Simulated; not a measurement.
# AsP (singlet): PBE, BLYP, r2SCAN, B97M-V, PBE0, B3LYP, wB97M-V, B2PLYP over vertical spin and charge gaps, def2-QZVPP

Aim: run AsP (singlet) with these functionals over vertical spin and charge gaps, and hold them against the top wave-function level at the same points.

Method: def2-QZVPP, all electrons in the functionals, frozen cores in the correlation of double hybrids and RPA; program: unnamed code, Gaussian basis.

Plan: PBE, BLYP, r2SCAN, B97M-V, PBE0, B3LYP, wB97M-V, B2PLYP, at charge 0, singlet; charge 0, triplet; charge 1, doublet.

6 further runs of the same task are left out: 1 that didn't finish, 5 set aside as unsound or not needed.

**1. The geometry**

The geometry is a PBE0/def2-TZVP stationary point (not a proven minimum). No spin-orbit coupling is included. The filled d shell of As may be among the frozen orbitals whatever the setting's name suggests; the logs give the count.

2 atoms, charge 0, spin multiplicity 1.

Atoms are counted from 1 here; the program's logs count them from 0.

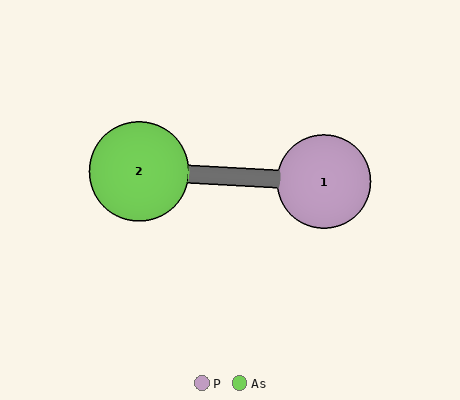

The geometry (phosphorus pink, arsenic green); atoms are numbered from 1 in the order of the file.

No dispersion term is added; B97M-V, wB97M-V hold VV10 nonlocal correlation. B3LYP takes the VWN-RPA correlation.

The geometry shown and the zero of energy belong to the point charge 0, singlet. The yardstick, RCCSD(T), and other wave-function levels (R restricted, U unrestricted, valence and pair active spaces) come from earlier runs.

**2. PBE, charge 0, singlet**

Contents of in.yaml:

```yaml
crystal:
  periodic: [false, false, false]
  atoms:
    - {symbol: P, position_ang: [0.000000, 0.000000, 0.000000]}
    - {symbol: As, position_ang: [0.000000, 0.000000, 1.987800]}
basis:
  gaussian: {orbitals: "def2-QZVPP.json"}
magnetization: {spin_polarized: true, initial_magnetization: 0}
hamiltonian: {xc: {name: PBE}}
output: {orbitals: {seedname: orbitals}}
```

On the command line:

```
$ dft run in.yaml --threads 1 --pin off --events-out ev --progress --plain --max-ram 2393MiB
```

Standard output:

```text
Functional definition: PBE
  name "PBE"
  cite "Perdew, Burke & Ernzerhof, Phys. Rev. Lett. 77, 3865 (1996) doi:10.1103/PhysRevLett.77.3865"
  parent pbe
  parameter kappa = 0.804
  parameter beta = 0.06672455060314922
  exchange = pbe_x(kappa = kappa, mu = beta*pi^2/3)
  correlation = pbe_c(beta = beta)
829 factors; their error is unknown
mean field evaluation 1: about -70116.8465 eV, gradient 2.0e1 eV
mean field evaluation 2: about -70106.0434 eV, gradient 4.5e1 eV
mean field evaluation 4: about -70118.5007 eV, gradient 2.9e0 eV
mean field evaluation 8: about -70118.5448 eV, gradient 1.3e-1 eV
mean field evaluation 16: about -70118.5397 eV, gradient 1.3e-5 eV
mean field -70118.53973546 eV, -2576.8088072248 hartree, gradient 1.2e-5 eV, S^2 0.000000; 1 other end points of the search recorded, 0 dependent functions left out
reference -70118.53976315 eV, -2576.8088082425 hartree; 24, 24 occupied and 135, 135 virtual orbitals, 829 factors
Total energy: -70118.53976315 eV, -2576.8088082425 hartree
```

It took 2.7 s on 1 thread of INTEL XEON PLATINUM 8581C at 2.10GHz, shared host.

From the report: ⟨S²⟩ of the determinant 0.000 (pure singlet: 0.00).

**3. PBE, charge 0, triplet**

in.yaml: that of step 2 with these lines changed.

```diff
@@ -7,3 +7,3 @@
   gaussian: {orbitals: "def2-QZVPP.json"}
-magnetization: {spin_polarized: true, initial_magnetization: 0}
+magnetization: {spin_polarized: true, initial_magnetization: 2}
 hamiltonian: {xc: {name: PBE}}
```

Launched as before.

Standard output, shortened:

```text
Functional definition: PBE
  name "PBE"
  cite "Perdew, Burke & Ernzerhof, Phys. Rev. Lett. 77, 3865 (1996) doi:10.1103/PhysRevLett.77.3865"
  parent pbe
[...]
829 factors; their error is unknown
[...]
mean field -70115.87814955 eV, -2576.7109957468 hartree, gradient 2.1e-5 eV, S^2 2.007836; 13 other end points of the search recorded, 0 dependent functions left out
reference -70115.87817879 eV, -2576.7109968214 hartree; 25, 23 occupied and 134, 136 virtual orbitals, 829 factors
Total energy: -70115.87817879 eV, -2576.7109968214 hartree
```

It took 19 s on 1 thread of INTEL XEON PLATINUM 8581C at 2.10GHz, shared host; peak memory 0.36 GiB.

From the report: ⟨S²⟩ of the determinant 2.008 (pure triplet: 2.00).

From charge 0, singlet: +256.8 kJ/mol.

**4. PBE, charge 1, doublet**

in.yaml: that of step 3 with these lines changed.

```diff
@@ -7,3 +7,4 @@
   gaussian: {orbitals: "def2-QZVPP.json"}
-magnetization: {spin_polarized: true, initial_magnetization: 2}
+total_charge: 1
+magnetization: {spin_polarized: true, initial_magnetization: 1}
 hamiltonian: {xc: {name: PBE}}
```

Launched as before.

Standard output:

```text
Functional definition: PBE
  name "PBE"
  cite "Perdew, Burke & Ernzerhof, Phys. Rev. Lett. 77, 3865 (1996) doi:10.1103/PhysRevLett.77.3865"
  parent pbe
  parameter kappa = 0.804
  parameter beta = 0.06672455060314922
  exchange = pbe_x(kappa = kappa, mu = beta*pi^2/3)
  correlation = pbe_c(beta = beta)
829 factors; their error is unknown
mean field evaluation 1: about -70103.8422 eV, gradient 3.1e1 eV
mean field evaluation 2: about -70078.9844 eV, gradient 6.9e1 eV
mean field evaluation 4: about -70107.9188 eV, gradient 6.8e0 eV
mean field evaluation 8: about -70108.4292 eV, gradient 3.7e-1 eV
mean field evaluation 16: about -70108.4229 eV, gradient 3.4e-4 eV
mean field evaluation 32: about -70108.2432 eV, gradient 2.3e-4 eV
mean field evaluation 64: about -70108.4229 eV, gradient 1.6e-6 eV
mean field -70108.42288183 eV, -2576.4370197115 hartree, gradient 6.4e-6 eV, S^2 0.753008; 7 other end points of the search recorded, 0 dependent functions left out
reference -70108.42291511 eV, -2576.4370209346 hartree; 24, 23 occupied and 135, 136 virtual orbitals, 829 factors
Total energy: -70108.42291511 eV, -2576.4370209346 hartree
```

Wall time 14 s (1 thread of INTEL XEON PLATINUM 8581C at 2.10GHz, shared host); peak memory 0.33 GiB.

From the report: ⟨S²⟩ of the determinant 0.753 (pure doublet: 0.75).

From charge 0, singlet: +976.1 kJ/mol.

**5. BLYP, charge 0, singlet**

Contents of in.yaml:

```yaml
crystal:
  periodic: [false, false, false]
  atoms:
    - {symbol: P, position_ang: [0.000000, 0.000000, 0.000000]}
    - {symbol: As, position_ang: [0.000000, 0.000000, 1.987800]}
basis:
  gaussian: {orbitals: "def2-QZVPP.json"}
magnetization: {spin_polarized: true, initial_magnetization: 0}
hamiltonian: {xc: {name: BLYP}}
```

Launched as before.

Standard output:

```text
Functional definition: BLYP
  name "BLYP"
  cite "Becke, Phys. Rev. A 38, 3098 (1988) doi:10.1103/PhysRevA.38.3098"
  cite "Lee, Yang & Parr, Phys. Rev. B 37, 785 (1988) doi:10.1103/PhysRevB.37.785"
  parameter beta = 0.0042
  parameter a = 0.04918
  parameter b = 0.132
  parameter c = 0.2533
  parameter d = 0.349
  exchange = b88_x(beta = beta)
  correlation = lyp_c(a = a, b = b, c = c, d = d)
829 factors; their error is unknown
mean field evaluation 1: about -70131.7590 eV, gradient 2.1e1 eV
mean field evaluation 2: about -70120.1641 eV, gradient 4.7e1 eV
mean field evaluation 4: about -70133.4822 eV, gradient 3.4e0 eV
mean field evaluation 8: about -70133.5494 eV, gradient 4.4e-2 eV
mean field evaluation 16: about -70133.5424 eV, gradient 2.1e-5 eV
mean field -70133.54241536 eV, -2577.3601455419 hartree, gradient 2.1e-5 eV, S^2 0.000000; 0 other end points of the search recorded, 0 dependent functions left out
reference -70133.54265047 eV, -2577.3601541822 hartree; 24, 24 occupied and 135, 135 virtual orbitals, 829 factors
Total energy: -70133.54265047 eV, -2577.3601541822 hartree
```

It took 2.3 s on 1 thread of INTEL XEON PLATINUM 8581C at 2.10GHz, shared host.

From the report: ⟨S²⟩ of the determinant 0.000 (pure singlet: 0.00).

**6. BLYP, charge 0, triplet**

in.yaml: that of step 5 with these lines changed.

```diff
@@ -7,3 +7,3 @@
   gaussian: {orbitals: "def2-QZVPP.json"}
-magnetization: {spin_polarized: true, initial_magnetization: 0}
+magnetization: {spin_polarized: true, initial_magnetization: 2}
 hamiltonian: {xc: {name: BLYP}}
```

The command is unchanged.

Standard output, shortened:

```text
Functional definition: BLYP
  name "BLYP"
  cite "Becke, Phys. Rev. A 38, 3098 (1988) doi:10.1103/PhysRevA.38.3098"
  cite "Lee, Yang & Parr, Phys. Rev. B 37, 785 (1988) doi:10.1103/PhysRevB.37.785"
[...]
829 factors; their error is unknown
[...]
mean field -70130.80778422 eV, -2577.2596497014 hartree, gradient 6.7e-6 eV, S^2 2.005696; 12 other end points of the search recorded, 0 dependent functions left out
reference -70130.80801861 eV, -2577.2596583148 hartree; 25, 23 occupied and 134, 136 virtual orbitals, 829 factors
Total energy: -70130.80801861 eV, -2577.2596583148 hartree
```

Run time: 20 s. Hardware: 1 thread of INTEL XEON PLATINUM 8581C at 2.10GHz, shared host; peak memory 0.36 GiB.

From the report: ⟨S²⟩ of the determinant 2.006 (pure triplet: 2.00).

From charge 0, singlet: +263.9 kJ/mol.

**7. BLYP, charge 1, doublet**

in.yaml: that of step 6 with these lines changed.

```diff
@@ -7,3 +7,4 @@
   gaussian: {orbitals: "def2-QZVPP.json"}
-magnetization: {spin_polarized: true, initial_magnetization: 2}
+total_charge: 1
+magnetization: {spin_polarized: true, initial_magnetization: 1}
 hamiltonian: {xc: {name: BLYP}}
```

Launched as before.

Standard output, shortened:

```text
Functional definition: BLYP
  name "BLYP"
  cite "Becke, Phys. Rev. A 38, 3098 (1988) doi:10.1103/PhysRevA.38.3098"
  cite "Lee, Yang & Parr, Phys. Rev. B 37, 785 (1988) doi:10.1103/PhysRevB.37.785"
[...]
829 factors; their error is unknown
[...]
mean field -70123.58876585 eV, -2576.9943556692 hartree, gradient 8.9e-6 eV, S^2 0.752120; 6 other end points of the search recorded, 0 dependent functions left out
reference -70123.58901625 eV, -2576.9943648713 hartree; 24, 23 occupied and 135, 136 virtual orbitals, 829 factors
Total energy: -70123.58901625 eV, -2576.9943648713 hartree
```

It took 12 s on 1 thread of INTEL XEON PLATINUM 8581C at 2.10GHz, shared host; peak memory 0.33 GiB.

From the report: ⟨S²⟩ of the determinant 0.752 (pure doublet: 0.75).

From charge 0, singlet: +960.4 kJ/mol.

**8. r2SCAN, charge 0, singlet**

Contents of in.yaml:

```yaml
crystal:
  periodic: [false, false, false]
  atoms:
    - {symbol: P, position_ang: [0.000000, 0.000000, 0.000000]}
    - {symbol: As, position_ang: [0.000000, 0.000000, 1.987800]}
basis:
  gaussian: {orbitals: "def2-QZVPP.json"}
magnetization: {spin_polarized: true, initial_magnetization: 0}
hamiltonian: {xc: {name: r2SCAN}}
```

Same command.

Standard output:

```text
Functional definition: r2SCAN
  name "r2SCAN"
  cite "Furness, Kaplan, Ning, Perdew & Sun, J. Phys. Chem. Lett. 11, 8208 (2020) doi:10.1021/acs.jpclett.0c02405"
  cite "Furness, Kaplan, Ning, Perdew & Sun, J. Phys. Chem. Lett. 11, 9248 (2020) doi:10.1021/acs.jpclett.0c03077"
  parent r2scan
  parameter k0 = 0.174
  parameter k1 = 0.065
  parameter a1 = 4.9479
  exchange = r2scan_x(k0 = k0, k1 = k1, a1 = a1)
  correlation = r2scan_c
829 factors; their error is unknown
mean field evaluation 1: about -70129.5126 eV, gradient 1.7e1 eV
mean field evaluation 2: about -70124.6868 eV, gradient 3.3e1 eV
mean field evaluation 4: about -70130.6933 eV, gradient 1.6e0 eV
mean field evaluation 8: about -70130.6947 eV, gradient 1.0e-1 eV
mean field evaluation 16: about -70129.8586 eV, gradient 3.9e0 eV
mean field -70130.69467153 eV, -2577.2554928864 hartree, gradient 2.1e-5 eV, S^2 0.000000; 1 other end points of the search recorded, 0 dependent functions left out
reference -70130.69468313 eV, -2577.2554933130 hartree; 24, 24 occupied and 135, 135 virtual orbitals, 829 factors
Total energy: -70130.69468313 eV, -2577.2554933130 hartree
```

Run time: 4.2 s. Hardware: 1 thread of INTEL XEON PLATINUM 8581C at 2.10GHz, shared host.

From the report: ⟨S²⟩ of the determinant 0.000 (pure singlet: 0.00).

**9. r2SCAN, charge 0, triplet**

in.yaml: that of step 8 with these lines changed.

```diff
@@ -7,3 +7,3 @@
   gaussian: {orbitals: "def2-QZVPP.json"}
-magnetization: {spin_polarized: true, initial_magnetization: 0}
+magnetization: {spin_polarized: true, initial_magnetization: 2}
 hamiltonian: {xc: {name: r2SCAN}}
```

Launched as before.

Standard output, shortened:

```text
Functional definition: r2SCAN
  name "r2SCAN"
  cite "Furness, Kaplan, Ning, Perdew & Sun, J. Phys. Chem. Lett. 11, 8208 (2020) doi:10.1021/acs.jpclett.0c02405"
  cite "Furness, Kaplan, Ning, Perdew & Sun, J. Phys. Chem. Lett. 11, 9248 (2020) doi:10.1021/acs.jpclett.0c03077"
  parent r2scan
[...]
829 factors; their error is unknown
[...]
mean field -70128.20931971 eV, -2577.1641578919 hartree, gradient 1.5e-5 eV, S^2 2.016114; 12 other end points of the search recorded, 0 dependent functions left out
reference -70128.20933167 eV, -2577.1641583314 hartree; 25, 23 occupied and 134, 136 virtual orbitals, 829 factors
Total energy: -70128.20933167 eV, -2577.1641583314 hartree
```

Wall time 34 s (1 thread of INTEL XEON PLATINUM 8581C at 2.10GHz, shared host); peak memory 0.4 GiB.

From the report: ⟨S²⟩ of the determinant 2.016 (pure triplet: 2.00).

From charge 0, singlet: +239.8 kJ/mol.

**10. r2SCAN, charge 1, doublet**

in.yaml: that of step 9 with these lines changed.

```diff
@@ -7,3 +7,4 @@
   gaussian: {orbitals: "def2-QZVPP.json"}
-magnetization: {spin_polarized: true, initial_magnetization: 2}
+total_charge: 1
+magnetization: {spin_polarized: true, initial_magnetization: 1}
 hamiltonian: {xc: {name: r2SCAN}}
```

Same command.

Standard output, shortened:

```text
Functional definition: r2SCAN
  name "r2SCAN"
  cite "Furness, Kaplan, Ning, Perdew & Sun, J. Phys. Chem. Lett. 11, 8208 (2020) doi:10.1021/acs.jpclett.0c02405"
  cite "Furness, Kaplan, Ning, Perdew & Sun, J. Phys. Chem. Lett. 11, 9248 (2020) doi:10.1021/acs.jpclett.0c03077"
  parent r2scan
[...]
829 factors; their error is unknown
[...]
mean field -70120.53870430 eV, -2576.8822679747 hartree, gradient 1.7e-6 eV, S^2 0.756030; 9 other end points of the search recorded, 0 dependent functions left out
reference -70120.53871760 eV, -2576.8822684635 hartree; 24, 23 occupied and 135, 136 virtual orbitals, 829 factors
Total energy: -70120.53871760 eV, -2576.8822684635 hartree
```

Run time: 34 s. Hardware: 1 thread of INTEL XEON PLATINUM 8581C at 2.10GHz, shared host; peak memory 0.37 GiB.

From the report: ⟨S²⟩ of the determinant 0.756 (pure doublet: 0.75).

From charge 0, singlet: +979.9 kJ/mol.

**11. B97M-V, charge 0, singlet**

Contents of in.yaml:

```yaml
crystal:
  periodic: [false, false, false]
  atoms:
    - {symbol: P, position_ang: [0.000000, 0.000000, 0.000000]}
    - {symbol: As, position_ang: [0.000000, 0.000000, 1.987800]}
basis:
  gaussian: {orbitals: "def2-QZVPP.json"}
magnetization: {spin_polarized: true, initial_magnetization: 0}
hamiltonian: {xc: {name: B97M-V}}
```

Launched as before.

Standard output, shortened:

```text
Functional definition: B97M-V
  name "B97M-V"
  cite "Mardirossian & Head-Gordon, J. Chem. Phys. 142, 074111 (2015) doi:10.1063/1.4907719"
  cite "Becke, J. Chem. Phys. 107, 8554 (1997) doi:10.1063/1.475007"
  cite "Vydrov & Van Voorhis, J. Chem. Phys. 133, 244103 (2010) doi:10.1063/1.3521275"
  # Of w^i u^j: cxij and so on, Table III.
[...]
  gx(w, u) = cx00 + cx01*u + cx02*u^2 + (cx10 + cx11*u)*w
  gss(w, u) = css00 + css02*u^2 + css10*w + (css32*w^3 + css42*w^4)*u^2
  gos(w, u) = cos00 + cos01*u + cos03*u^3 + cos10*w + cos32*w^3*u^2
[...]
      + integral(e_c_pw_mod_opposite_spin*gos(b97_w_opposite, b97_u_opposite)) + vv10(b, c)
829 factors; their error is unknown
[...]
mean field -70117.89209883 eV, -2576.7850070175 hartree, gradient 2.2e-5 eV, S^2 0.000000; 1 other end points of the search recorded, 0 dependent functions left out
reference -70117.89213877 eV, -2576.7850084856 hartree; 24, 24 occupied and 135, 135 virtual orbitals, 829 factors
Total energy: -70117.89213877 eV, -2576.7850084856 hartree
```

It took 7 s on 1 thread of INTEL XEON PLATINUM 8581C at 2.10GHz, shared host; peak memory 0.28 GiB.

From the report: ⟨S²⟩ of the determinant 0.000 (pure singlet: 0.00).

**12. B97M-V, charge 0, triplet**

in.yaml: that of step 11 with these lines changed.

```diff
@@ -7,3 +7,3 @@
   gaussian: {orbitals: "def2-QZVPP.json"}
-magnetization: {spin_polarized: true, initial_magnetization: 0}
+magnetization: {spin_polarized: true, initial_magnetization: 2}
 hamiltonian: {xc: {name: B97M-V}}
```

Launched as before.

Standard output, shortened:

```text
Functional definition: B97M-V
  name "B97M-V"
  cite "Mardirossian & Head-Gordon, J. Chem. Phys. 142, 074111 (2015) doi:10.1063/1.4907719"
  cite "Becke, J. Chem. Phys. 107, 8554 (1997) doi:10.1063/1.475007"
  cite "Vydrov & Van Voorhis, J. Chem. Phys. 133, 244103 (2010) doi:10.1063/1.3521275"
  # Of w^i u^j: cxij and so on, Table III.
[...]
  gx(w, u) = cx00 + cx01*u + cx02*u^2 + (cx10 + cx11*u)*w
  gss(w, u) = css00 + css02*u^2 + css10*w + (css32*w^3 + css42*w^4)*u^2
  gos(w, u) = cos00 + cos01*u + cos03*u^3 + cos10*w + cos32*w^3*u^2
[...]
      + integral(e_c_pw_mod_opposite_spin*gos(b97_w_opposite, b97_u_opposite)) + vv10(b, c)
829 factors; their error is unknown
[...]
mean field -70115.32610633 eV, -2576.6907085326 hartree, gradient 1.4e-5 eV, S^2 2.010814; 11 other end points of the search recorded, 0 dependent functions left out
reference -70115.32614814 eV, -2576.6907100690 hartree; 25, 23 occupied and 134, 136 virtual orbitals, 829 factors
Total energy: -70115.32614814 eV, -2576.6907100690 hartree
```

Run time: 54 s. Hardware: 1 thread of INTEL XEON PLATINUM 8581C at 2.10GHz, shared host; peak memory 0.46 GiB.

From the report: ⟨S²⟩ of the determinant 2.011 (pure triplet: 2.00).

From charge 0, singlet: +247.6 kJ/mol.

**13. B97M-V, charge 1, doublet**

in.yaml: that of step 12 with these lines changed.

```diff
@@ -7,3 +7,4 @@
   gaussian: {orbitals: "def2-QZVPP.json"}
-magnetization: {spin_polarized: true, initial_magnetization: 2}
+total_charge: 1
+magnetization: {spin_polarized: true, initial_magnetization: 1}
 hamiltonian: {xc: {name: B97M-V}}
```

The command is unchanged.

Standard output, shortened:

```text
Functional definition: B97M-V
  name "B97M-V"
  cite "Mardirossian & Head-Gordon, J. Chem. Phys. 142, 074111 (2015) doi:10.1063/1.4907719"
  cite "Becke, J. Chem. Phys. 107, 8554 (1997) doi:10.1063/1.475007"
  cite "Vydrov & Van Voorhis, J. Chem. Phys. 133, 244103 (2010) doi:10.1063/1.3521275"
  # Of w^i u^j: cxij and so on, Table III.
[...]
  gx(w, u) = cx00 + cx01*u + cx02*u^2 + (cx10 + cx11*u)*w
  gss(w, u) = css00 + css02*u^2 + css10*w + (css32*w^3 + css42*w^4)*u^2
  gos(w, u) = cos00 + cos01*u + cos03*u^3 + cos10*w + cos32*w^3*u^2
[...]
      + integral(e_c_pw_mod_opposite_spin*gos(b97_w_opposite, b97_u_opposite)) + vv10(b, c)
829 factors; their error is unknown
[...]
mean field -70107.85786444 eV, -2576.4162557053 hartree, gradient 8.3e-6 eV, S^2 0.754519; 9 other end points of the search recorded, 0 dependent functions left out
reference -70107.85791239 eV, -2576.4162574675 hartree; 24, 23 occupied and 135, 136 virtual orbitals, 829 factors
Total energy: -70107.85791239 eV, -2576.4162574675 hartree
```

Wall time 44 s (1 thread of INTEL XEON PLATINUM 8581C at 2.10GHz, shared host); peak memory 0.42 GiB.

From the report: ⟨S²⟩ of the determinant 0.755 (pure doublet: 0.75).

From charge 0, singlet: +968.2 kJ/mol.

**14. PBE0, charge 0, singlet**

Contents of in.yaml:

```yaml
crystal:
  periodic: [false, false, false]
  atoms:
    - {symbol: P, position_ang: [0.000000, 0.000000, 0.000000]}
    - {symbol: As, position_ang: [0.000000, 0.000000, 1.987800]}
basis:
  gaussian: {orbitals: "def2-QZVPP.json"}
magnetization: {spin_polarized: true, initial_magnetization: 0}
hamiltonian: {xc: {name: PBE0}}
output: {orbitals: {seedname: orbitals}}
```

Launched as before.

Standard output:

```text
Functional definition: PBE0
  name "PBE0"
  cite "Adamo & Barone, J. Chem. Phys. 110, 6158 (1999) doi:10.1063/1.478522"
  cite "Perdew, Burke & Ernzerhof, Phys. Rev. Lett. 77, 3865 (1996) doi:10.1103/PhysRevLett.77.3865"
  parent pbe
  parameter a = 0.25
  parameter kappa = 0.804
  parameter beta = 0.06672455060314922
  exchange = (1 - a)*pbe_x(kappa = kappa, mu = beta*pi^2/3) + a*exact_x
  correlation = pbe_c(beta = beta)
930 factors; their error is unknown
mean field evaluation 1: about -70119.6675 eV, gradient 1.5e1 eV
mean field evaluation 2: about -70117.4997 eV, gradient 2.4e1 eV
mean field evaluation 4: about -70120.5414 eV, gradient 1.0e0 eV
mean field evaluation 8: about -70120.6968 eV, gradient 1.6e-2 eV
mean field evaluation 16: about -70120.6720 eV, gradient 5.4e-1 eV
mean field -70120.69680085 eV, -2576.8880779160 hartree, gradient 3.3e-5 eV, S^2 0.000000; 2 other end points of the search recorded, 0 dependent functions left out
reference -70120.69682166 eV, -2576.8880786805 hartree; 24, 24 occupied and 135, 135 virtual orbitals, 930 factors
Total energy: -70120.69682166 eV, -2576.8880786805 hartree
```

Wall time 4.7 s (1 thread of INTEL XEON PLATINUM 8581C at 2.10GHz, shared host); peak memory 0.36 GiB.

From the report: ⟨S²⟩ of the determinant 0.000 (pure singlet: 0.00).

**15. PBE0, charge 0, triplet**

in.yaml: that of step 14 with these lines changed.

```diff
@@ -7,3 +7,3 @@
   gaussian: {orbitals: "def2-QZVPP.json"}
-magnetization: {spin_polarized: true, initial_magnetization: 0}
+magnetization: {spin_polarized: true, initial_magnetization: 2}
 hamiltonian: {xc: {name: PBE0}}
```

The command is unchanged.

Standard output:

```text
Functional definition: PBE0
  name "PBE0"
  cite "Adamo & Barone, J. Chem. Phys. 110, 6158 (1999) doi:10.1063/1.478522"
  cite "Perdew, Burke & Ernzerhof, Phys. Rev. Lett. 77, 3865 (1996) doi:10.1103/PhysRevLett.77.3865"
  parent pbe
  parameter a = 0.25
  parameter kappa = 0.804
  parameter beta = 0.06672455060314922
  exchange = (1 - a)*pbe_x(kappa = kappa, mu = beta*pi^2/3) + a*exact_x
  correlation = pbe_c(beta = beta)
930 factors; their error is unknown
mean field evaluation 1: about -70116.5241 eV, gradient 1.4e1 eV
mean field evaluation 2: about -70115.5146 eV, gradient 2.1e1 eV
mean field evaluation 4: about -70117.3917 eV, gradient 1.2e0 eV
mean field evaluation 8: about -70117.3976 eV, gradient 4.8e-2 eV
mean field evaluation 16: about -70117.5529 eV, gradient 1.1e-4 eV
mean field evaluation 32: about -70118.2423 eV, gradient 3.1e-1 eV
mean field -70118.25252919 eV, -2576.7982525891 hartree, gradient 1.4e-5 eV, S^2 2.011078; 5 other end points of the search recorded, 0 dependent functions left out
reference -70118.25255125 eV, -2576.7982533999 hartree; 25, 23 occupied and 134, 136 virtual orbitals, 930 factors
Total energy: -70118.25255125 eV, -2576.7982533999 hartree
```

Run time: 20 s. Hardware: 1 thread of INTEL XEON PLATINUM 8581C at 2.10GHz, shared host; peak memory 0.49 GiB.

From the report: ⟨S²⟩ of the determinant 2.011 (pure triplet: 2.00).

From charge 0, singlet: +235.8 kJ/mol.

[end of part 1 of 2]

Hardware for the timed runs behind this: one thread of Intel Xeon Platinum 8581C. The machines were shared, and the program was a development build.
